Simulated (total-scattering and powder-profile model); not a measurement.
# Co₃P₂O₈: G(r) from the crystal structure

Co₃P₂O₈ in the monoclinic space group P2₁/c, with a = 5.920 Å, b = 4.750 Å, c = 10.334 Å and β = 91.1°. Total scattering of neutrons by this structure would give the G(r) below, computed and cut at Q = 25 Å⁻¹.

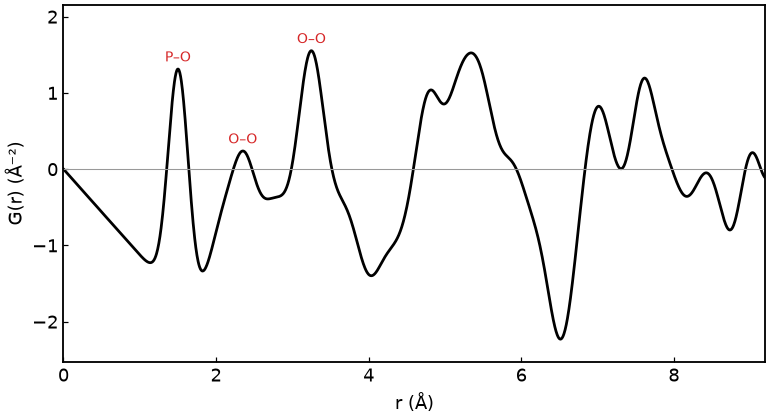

The first peak, at 1.50 Å, comes from P–O pairs: in the structure P has four O neighbours at 1.44 to 1.56 Å. Next come Co–O pairs at 1.89 to 2.19 Å. Below the first distance there are no pairs, so G(r) falls along −4πρ₀r, here with ρ₀ = 0.089 atoms/Å³.

| pair | distance (Å) | neighbours per first atom |
| --- | --- | --- |
| P–O | 1.44 to 1.56 | 4 |
| Co–O | 1.89 to 2.19 | 4.7 |
| O–O | 2.32 to 2.41 | 2 |
| Co–O | 2.36 | 0.7 |
| Co–O | 2.52 | 0.7 |
| Co–P | 2.65 | 0.7 |
| Co–P | 2.83 | 0.7 |
